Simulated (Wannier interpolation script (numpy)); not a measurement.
# Co: a map of the Berry curvature

Cobalt (Co), hexagonal, space group P6₃/mmc (No. 194), a = 2.507 Å and c = 4.070 Å. The curvature comes from a PBE run with spin–orbit coupling in Quantum ESPRESSO, interpolated by Wannier functions on 6 × 6 × 4 k-points. The map shows the z component of the Berry curvature of the filled states on the plane through Γ at right angles to z, over one repeat of the reciprocal lattice. Here x lies along a and z along c. The majority spins point along +z; turning them round would reverse the colours.

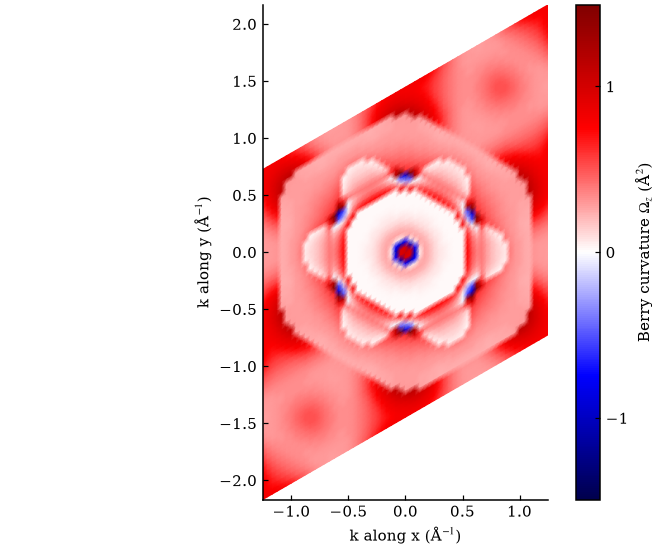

Half of the total size of the curvature sits on 21 % of the points. Sampled on 61 × 61 points, the values run from −1.0 to 5.0 Å², and the colour scale is logarithmic away from zero. The points lie 0.048 Å⁻¹ apart; finer structure doesn't show, so thin lines can break up into dashes, and the extremes depend on the spacing.

Values given without a source come from calculations.

Measured cost of this study's runs, whether or not they are used above (PBE, spin-orbit, Co, 2 atoms, cutoff 1115.7 eV), on shared hosts:

| program | run | k-mesh | hardware | wall time |
| --- | --- | --- | --- | --- |
| Quantum ESPRESSO's pw.x | SCF | 10×10×5 | 4 MPI ranks of Arm Neoverse V2 | 35 s |
| Quantum ESPRESSO's pw.x | states at fixed density | 6×6×4 | 4 MPI ranks of Arm Neoverse V2 | 6.2 min |
| Wannier interpolation script | sums over meshes up to 108×108×72 | 6×6×4 | 4 threads of Arm Neoverse V2 | 93 s |

Each time is that of one step. Some steps read the files of earlier runs, which need not all be listed here.
